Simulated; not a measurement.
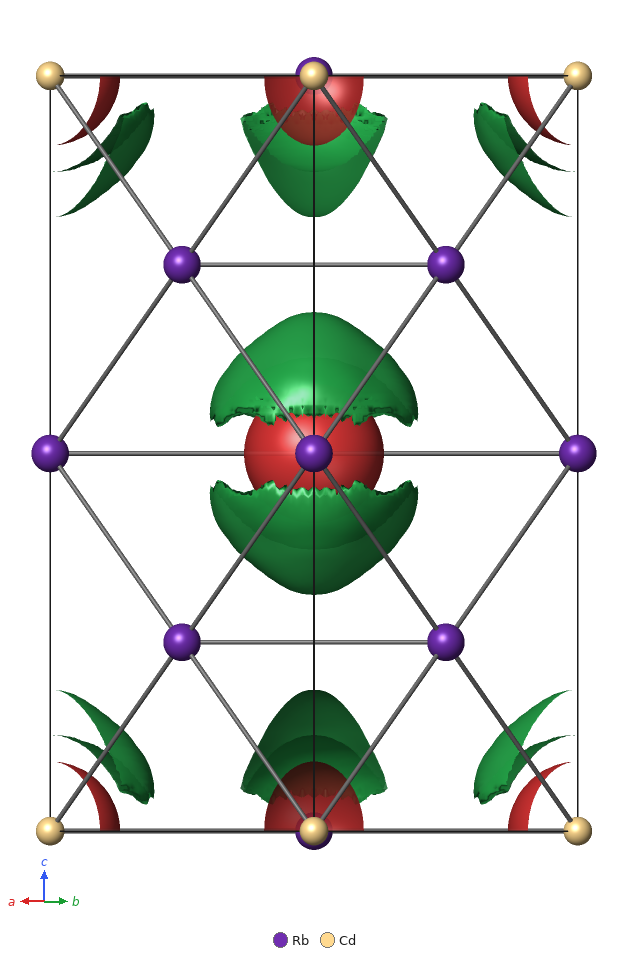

Figure. Rb3Cd. Deformation density (self-consistent density less superposed neutral spherical atoms): green surfaces at +0.008 and red ones at −0.008 e/Å³, in the conventional cell seen along [110] (the regions close to the nuclei are left out). Cores are masked to 1.0 Å (Rb) and 0.9 Å (Cd).

Space group I4/mmm. The cell comes from a database of computed structures, not from a measurement.

All numbers below come from DFT r2SCAN, scalar-relativistic, plane waves, PAW.

In a PAW calculation such maps are meaningful between the atoms, not at the nuclei.

**Read the map: where is density gained and where lost?**

Over the whole cell, outside the masked cores, the largest gain, 0.010 e/Å³, lies 2.0 Å from a cadmium nucleus, and the largest loss lies at the edge of the masked core of Cd. The rearranged charge, half the integral of |Δρ|, is about 0.12 e an atom.

Timing: the run behind this (4 atoms in its input) needed 95 s (wall time) on one thread of Arm Neoverse N1, with a peak memory of 1.1 GiB. The host was shared, and the program was a development build.
